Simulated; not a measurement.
# Phonons of Ge

Ge in the hexagonal space group P6₃/mmc, with a = 3.791 Å and c = 6.263 Å. The phonons were computed with PBEsol by density-functional perturbation theory on 3 × 3 × 2 wavevectors (a plane-wave cutoff of 420 eV and 12 × 12 × 8 k-points), at the computed lattice constants. The density of states beside it is slightly smoothed.

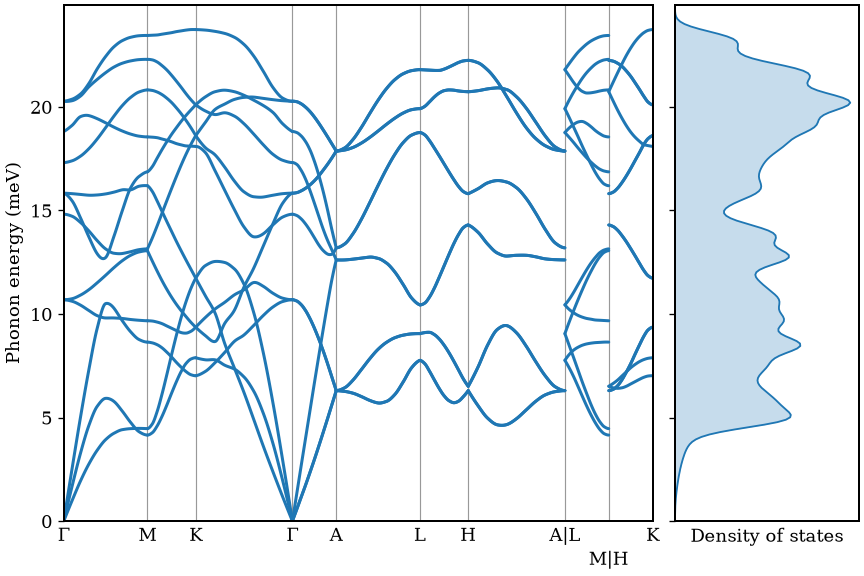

With four atoms in the primitive cell there are 12 branches, three of them acoustic. On the lines shown the spectrum ends at 23.7 meV, at K. The density of states peaks near 20.2 meV; half of all modes lie below 14.0 meV. Next to Γ, towards M, the slopes of the three acoustic branches are 1.6, 2.7 and 4.0 km/s; these are the speeds of sound in that direction. Along Γ–A, for example, the two lowest branches coincide: they are the transverse acoustic pair, which reaches 6.3 meV at A. At 300 K the thermal energy kT corresponds to 25.9 meV; the harmonic heat capacity then reaches 97 % of the classical 3R per mole of atoms. The zero-point energy comes to 21.1 meV per atom.

Ge normally takes another structure (Fd3̄m).

The underlying crystal structure is not the ambient form of Ge, or its cell was measured under non-ambient conditions.

Measured cost: 14 min on 8 threads of Intel Xeon at 2.70GHz, shared host (DFPT phonons, PBEsol, Ge, 4 atoms, k-mesh 12×12×8, cutoff 420 eV, q-mesh 3×3×2).
